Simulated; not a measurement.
# GaP: core levels

Aim: core-level binding energies of GaP from total-energy differences with a core hole, after relaxing the positions. The cell is a structure deposited in the COD. Planned: a relaxation, then the dielectric response, then core holes.

Method: DFT, PBE, plane-wave PAW, default files, scalar-relativistic.

**Experimental background.**

“Stacking defects in GaP nanowires: Electronic structure and optical properties”, 2018, arxiv:1810.01194 quotes, for a bulk crystal of GaP at 10 K: band gap 2.34 eV (indirect).

The results are compared with them further down.

### Step 1. Starting point

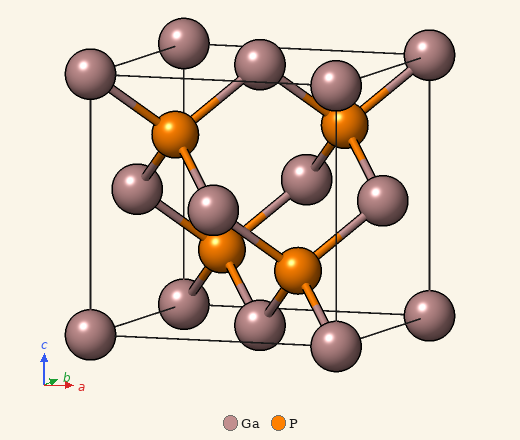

Start, viewed slightly off an axis; gallium pink, phosphorus orange. Atoms on the faces are drawn again on the opposite ones. The cell drawn here is the conventional one.

Structure file:

```xyz
2
Lattice="0.0000 2.7252 2.7252 2.7252 0.0000 2.7252 2.7252 2.7252 0.0000" Properties=species:S:1:pos:R:3 pbc="T T T"
Ga    0.0000    0.0000    0.0000
P     1.3626    1.3626    1.3626
```

### Step 2. Relaxation of the positions

Input file input.yaml:

```yaml
crystal:
  lattice:
    - [0.0, 2.72525, 2.72525]
    - [2.72525, 0.0, 2.72525]
    - [2.72525, 2.72525, 0.0]
  atoms:
    - { symbol: Ga, position: [0.0, 0.0, 0.0] }
    - { symbol: P, position: [0.25, 0.25, 0.25] }
kpoints:
  mp_grid: { grid: [9, 9, 9] }
scf:
  occupations: { method: fermi_dirac, width: 0.02 }
hamiltonian:
  xc: pbe
  pseudopotentials: { kind: paw }
output:
  forces: true
  stress: true
  populations: true
  efg: { quadrupole_moments_barn: { Ga: 0.107 }, contact_densities: true }
relax:
  f_tol: 0.02
  max_steps: 60
```

Started as:

```sh
$ dft run input.yaml --threads 1 --pin off --max-ram 2560MiB --backend cpu --events-out ev --progress --plain --runs-dir out
```

The program printed (excerpt; [...] marks lines left out):

```text
Warning: output.stress: scf.convergence.dr2_threshold = 1e-7 eV (the SCF's general default) is looser than the 2e-10 eV advised for a printed stress (1e-10 eV for each atom of the cell: 2). What an SCF threshold leaves in a stress goes as its square root, and in the free energy as the [...]
Warning: RAYON_NUM_THREADS=1 ignored (pool sized by the plan → 1); use --threads N
[...]
Pseudopotentials: kind: paw
Pseudopotential: Ga, paw, valence charge 13, recommended cutoff 420 eV (normal), Ga.paw
Pseudopotential: P, paw, valence charge 5, recommended cutoff 420 eV (normal), P.paw
Functional definition: PBE
[...]
Crystal: 2 atoms, lattice volume = 40.481 Å³
Basis set: ecut = 420 eV, 749 PW (Γ), exchange–correlation on 54×54×54 points (8 copies of the dense FFT grid, shifted against one another)
Bands: 13, of which v1, the nominal top of the filled ones, is band 9 counted from 1 (8 counted from 0)
Symmetry: 24 space group operations
Space group: F-43m (ITA 216), of the structure as read, at distance tolerance 3.4e-5 Å
k-points: 35 of 729 (time reversal used)
[...]
SCF iter   1: F=—  HF=-4539.550381 eV  |F-HF|=—  |Δ(HF+E_count)|=         —  Δρ=1.60e-3  dr2=1.41e-3  ethr=1.77e-3  ⟨swp⟩=6.4  Hψ=3119  notcnv=0
[...]
SCF iter   6: F=-4539.549300 eV  HF=-4539.549300 eV  |F-HF|=2.91e-8  |Δ(HF+E_count)|=   4.25e-7  Δρ=9.46e-6  dr2=2.33e-8  ethr=5.56e-10  ⟨swp⟩=5.0  Hψ=1641  notcnv=0
[...]
relax step   1: F+E_penalty+E_count = -4539.54930019 eV  Δ(F+E_penalty+E_count) = +0.000e0 eV  max|allowed force component| = 2.405e-16 eV/Å  Δτ_max = 0.0000 Å  (6 SCF iters, accepted)
NSCF: frozen V_eff on 35 k-points
[...]
SCF converged after 6 iterations
Free energy (F): -4539.549300 eV
[...]
E sigma→0 (E₀):  -4539.549300 eV
Fermi energy:    7.877564 eV
[...]
--- Forces (eV/Å), atoms counted from 1 ---
  atom   1  Ga     0.00000000    -0.00000000    -0.00000000
  atom   2  P     -0.00000000     0.00000000     0.00000000
[...]
--- Stress (GPa, compression-positive) ---
        2.506301       0.000000       0.000000
        0.000000       2.506301       0.000000
       -0.000000       0.000000       2.506301
  P = ⅓ Tr σ = 2.5063 GPa (25.063 kbar)
--- PAW observables at the nuclei: V_zz in 10²¹ V/m², potentials from the cell's mean, atoms counted from 1 ---
  atom   1  Ga V_zz =    -0.000000   η = 0.0000   by run symmetry: forbidden   C_q = -0.0000 MHz
            electrostatic potential = -4130.242248 V   contact ρ = 187414.803182 e/Å³
  atom   2  P  V_zz =    -0.000000   η = 0.0000   by run symmetry: forbidden
            electrostatic potential = -1494.580320 V   contact ρ = 16019.241979 e/Å³
--- Band table (eV; the first three rows and the last of 35) ---
  k-point 0: bands = ["-7.4452", "-7.4452", "-7.4452", "-7.3455", "-7.3455", "-5.4071", "7.0851", "7.0851", "7.0851", "8.9137", "10.9707", "10.9707", "10.9707"]
[...]
--- Relaxed structure (1 steps of the walk, 1 accepted, 0 SCFs on fresh bases) ---
  F+E_penalty+E_count = -4539.54930019 eV   max|allowed force component| = 2.405e-16 eV/Å
  atoms:
    - { symbol: Ga, position: [0.0, 0.0, 0.0] }
    - { symbol: P, position: [0.24999999999999997, 0.24999999999999997, 0.24999999999999997] }
--- Löwdin populations: 2 sites ---
  site symbol       q [e]
     0     Ga     12.9499
     1      P      4.9992
  spilling = 0.002830 (of n_electrons = 18.000000)
```

Run time: 3.8 s. Hardware: 1 thread of Arm Neoverse V2, shared host; peak memory 0.35 GiB.

No atom moved: the forces were under the tolerance from the start.

At the end: gap on the mesh 1.60 eV, largest force 0.000 eV/Å, pressure 2.5 GPa.

The printed gradients, by site:

```tsv
site	atoms	first shell	V_zz (10²¹ V/m²)	η	C_Q (MHz)
Ga	1	4 P at 2.36 Å	0.00	–	0 (⁷¹Ga)
P	2	4 Ga at 2.36 Å	0.00	–	–
```

C_Q = eQV_zz/h, which is 24.18 MHz for Q = 1 b and V_zz = 10²¹ V/m²; η = (V_xx − V_yy)/V_zz. Quadrupole moments are those of Pyykkö's year-2017 table. A dash under C_Q marks elements without a common quadrupolar isotope.

### Step 3. Electronic dielectric response

Input file input.yaml:

```yaml
crystal:
  lattice:
    - [0.0, 2.72525, 2.72525]
    - [2.72525, 0.0, 2.72525]
    - [2.72525, 2.72525, 0.0]
  atoms:
    - { symbol: Ga, position: [0.0, 0.0, 0.0] }
    - { symbol: P, position: [0.25, 0.25, 0.25] }
kpoints:
  mp_grid: { grid: [9, 9, 9] }
scf:
  occupations: { method: fixed }
hamiltonian:
  xc: pbe
  pseudopotentials: { kind: paw }
output:
  forces: true
dielectric:
  field_mesh: kpoints
```

Started as:

```sh
$ dft run input.yaml --threads 1 --pin off --max-ram 2560MiB --backend cpu --events-out ev --progress --plain --runs-dir out
```

The program printed (excerpt; [...] marks lines left out):

```text
Warning: RAYON_NUM_THREADS=1 ignored (pool sized by the plan → 1); use --threads N
[...]
[... 4 set-up lines as earlier in the session ...]
[...]
Crystal: 2 atoms, lattice volume = 40.481 Å³
Basis set: ecut = 420 eV, 749 PW (Γ), exchange–correlation on 54×54×54 points (8 copies of the dense FFT grid, shifted against one another)
Bands: 13, of which v1, the nominal top of the filled ones, is band 9 counted from 1 (8 counted from 0)
[... 1 set-up line as earlier in the session ...]
k-points: 125 of 729 (irreducible under 4 space group operations, time reversal used)
[...]
SCF iter   1: F=—  HF=-4539.550345 eV  |F-HF|=—  |Δ(HF+E_count)|=         —  Δρ=1.59e-3  dr2=1.41e-3  ethr=1.77e-3  ⟨swp⟩=5.0  Hψ=8593  notcnv=0  defer=231
[...]
WARN: field response: the 9×9×9 k-mesh looks too coarse for the field response at k = (0.0000, 0.0000, 0.0000), direct gap 1.829 eV: take ε∞, Z* and everything formed from them as unconverged in the mesh. The response there varies over an interband length of 3.05 Å as this mesh's [...]
  k-point 0: bands = ["-7.4450", "-7.4450", "-7.4450", "-7.3453", "-7.3453", "-5.4071", "7.0851", "7.0851", "7.0851", "8.9136", "10.9708", "10.9708", "10.9708"]
[...]
--- Dielectric response (ions clamped): 1 representative field direction + reference, on 125 of 729 k-points (Σ response iterations 8) ---
  k mesh reduced under 4 symmetry operations, with k and −k counted as one. Each operation leaves every solved perturbation unchanged. A smaller set is not considered because the run solves the response to a homogeneous field
  ε∞ (high-frequency dielectric tensor):
       10.176862     0.000000    -0.000000
       -0.000000    10.176862     0.000000
        0.000000    -0.000000    10.176862
  Born effective charges Z* (e; rows j = field, columns β = displacement):
    site 0:
         2.14928   -0.00000    0.00000
        -0.00000    2.14928    0.00000
        -0.00000   -0.00000    2.14928
    site 1:
        -2.14928    0.00000   -0.00000
         0.00000   -2.14928   -0.00000
         0.00000    0.00000   -2.14928
  Z* charge neutrality: 5.738e-6 e pre-enforcement
  k-mesh period / interband length: 34.7 Å / 3.05 Å = 11.36 at k = (0.0000, 0.0000, 0.0000), direct gap 1.829 eV — UNDER 14: by this measure the k-mesh is too coarse for the response
```

It took 23 s on 1 thread of Arm Neoverse V2, shared host; peak memory 0.46 GiB.

Principal values of ε∞: 10.18, 10.18, 10.18; mean 10.18. The log warns that the k mesh is too coarse for these values.

| element | atoms | principal values of Z* (e) | mean |
| --- | --- | --- | --- |
| Ga | 1 | +2.15, +2.15, +2.15 | +2.15 |
| P | 2 | -2.15, -2.15, -2.15 | -2.15 |

### Step 4. Core holes

Input file input.yaml:

```yaml
crystal:
  lattice:
    - [0.0, 5.4505, 5.4505]
    - [5.4505, 0.0, 5.4505]
    - [5.4505, 5.4505, 0.0]
  atoms:
    - { symbol: Ga, position: [0.0, 0.0, 0.0] }
    - { symbol: Ga, position: [0.0, 0.0, 0.5] }
    - { symbol: Ga, position: [0.0, 0.5, 0.0] }
    - { symbol: Ga, position: [0.0, 0.5, 0.5] }
    - { symbol: Ga, position: [0.5, 0.0, 0.0] }
    - { symbol: Ga, position: [0.5, 0.0, 0.5] }
    - { symbol: Ga, position: [0.5, 0.5, 0.0] }
    - { symbol: Ga, position: [0.5, 0.5, 0.5] }
    - { symbol: P, position: [0.125, 0.125, 0.125] }
    - { symbol: P, position: [0.125, 0.125, 0.625] }
    - { symbol: P, position: [0.125, 0.625, 0.125] }
    - { symbol: P, position: [0.125, 0.625, 0.625] }
    - { symbol: P, position: [0.625, 0.125, 0.125] }
    - { symbol: P, position: [0.625, 0.125, 0.625] }
    - { symbol: P, position: [0.625, 0.625, 0.125] }
    - { symbol: P, position: [0.625, 0.625, 0.625] }
kpoints:
  mp_grid: { grid: [3, 3, 3] }
scf:
  occupations: { method: fixed }
hamiltonian:
  xc: pbe
  pseudopotentials: { kind: paw }
output:
  forces: true
  efg: { quadrupole_moments_barn: { Ga: 0.107 }, contact_densities: true }
  core_levels:
    shells: { P: "2p", Ga: "2p" }
    counted_from: valence_top
    eps_inf: [10.177, 10.177, 10.177]
```

Started as:

```sh
$ dft run input.yaml --threads 1 --pin off --max-ram 2560MiB --backend cpu --events-out ev --progress --plain --runs-dir out
```

The program printed (excerpt; [...] marks lines left out):

```text
Warning: RAYON_NUM_THREADS=1 ignored (pool sized by the plan → 1); use --threads N
[...]
[... 4 set-up lines as earlier in the session ...]
[...]
Crystal: 16 atoms, lattice volume = 323.846 Å³
Basis set: ecut = 420 eV, 6303 PW (Γ), exchange–correlation on 108×108×108 points (8 copies of the dense FFT grid, shifted against one another)
Bands: 88, of which v1, the nominal top of the filled ones, is band 72 counted from 1 (71 counted from 0)
Symmetry: 192 space group operations
Space group: F-43m (ITA 216), of the structure as read, at distance tolerance 6.9e-5 Å
k-points: 4 of 27 (time reversal used)
[...]
  Ga 0             8     2p        1121.443     +0.000      1113.897    +0.298    10
  P 8              8     2p         128.716     +0.000       121.229    +0.298    11
  the dataset of Ga with a 2p hole: scattering error 0.006 eV; free atom: scalar-relativistic, large and small components
  the two lines of Ga's 2p: 2p1/2 +18.051 eV and 2p3/2 -9.026 eV off its levels, 1 : 2 in strength
  the dataset of P with a 2p hole: scattering error 0.002 eV (0.000 eV in the local channel); free atom: scalar-relativistic, large and small components
  the two lines of P's 2p: 2p1/2 +0.581 eV and 2p3/2 -0.291 eV off its levels, 1 : 2 in strength
  Ga 0 2p: small_cell
  P 8 2p: small_cell
  the highest filled level without a hole stands at 7.0923 eV, at the point (0.0000, 0.0000, 0.0000)
  Ga 0 2p: the alignment adds +0.1557 eV (standard deviation 0.0813 over 11 far atoms)
  P 8 2p: the alignment adds +0.0974 eV (standard deviation 0.1215 over 11 far atoms)
  a level is its difference with the images' term at an eps_inf of 10.177, the alignment and the highest filled level
```

Run time: 73 s. Hardware: 1 thread of Arm Neoverse V2, shared host; peak memory 0.73 GiB.

The levels, counted from the valence-band top:

| atom | shell | alike | binding, weighted centre (eV) | shift (eV) | image term (eV) | lines (eV) |
| --- | --- | --- | --- | --- | --- | --- |
| Ga 1 | 2p | 8 | 1121.44 | +0.00 | 0.30 | 2p1/2 1139.49, 2p3/2 1112.42 |
| P 9 | 2p | 8 | 128.72 | +0.00 | 0.30 | 2p1/2 129.30, 2p3/2 128.43 |

Atoms are counted from 1 here and from 0 in the log's table.

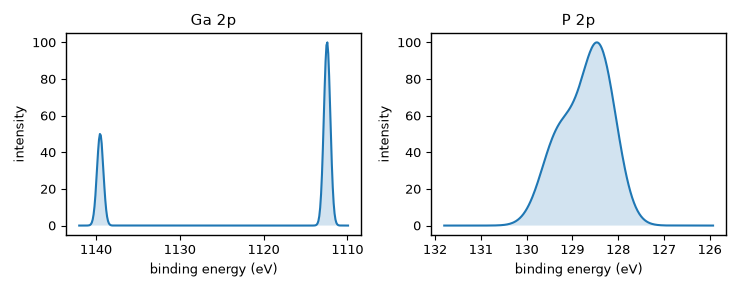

Simulated photoemission lines, Gaussians 0.9 eV wide, areas by the number of atoms.

### Step 5. Outcome

| quantity | value |
| --- | --- |
| ε∞, principal values | 10.18, 10.18, 10.18 |
| Ga 2p binding energy (weighted centre of the two lines) | 1121.44 eV; offsets 2p1/2 +18.05 eV, 2p3/2 -9.03 eV |
| P 2p binding energy (weighted centre of the two lines) | 128.72 eV; offsets 2p1/2 +0.58 eV, 2p3/2 -0.29 eV |
| state (step 2) | gap on the mesh 1.60 eV, largest force 0.000 eV/Å, pressure 2.5 GPa |
| V_zz by site, step 2 (10²¹ V/m²) | all zero by symmetry |
| contact density, step 2 (a₀⁻³) | Ga 27772.0, P 2373.8 |

In words: The electronic dielectric constant averages 10.2; the program warns that the mesh is coarse for this response. The levels are counted from the valence top. Absolute values at this level can be off by an eV or more. Multiplets and satellites aren't calculated. A hole's nearest image is 7.7 Å away in this 16-atom cell. The program doubts some values: the cell is too small to check the potential alignment (Ga, P). All gradients vanish by symmetry in step 2. Measured gap of GaP: 2.34 eV (indirect; 10 K; quoted in “Stacking defects in GaP nanowires: Electronic structure and optical properties”, 2018, arxiv:1810.01194). This calculation gives 1.60 eV (-31.7 %). The value is read on the mesh alone. It is a Kohn-Sham gap, which semilocal functionals mostly give too small.
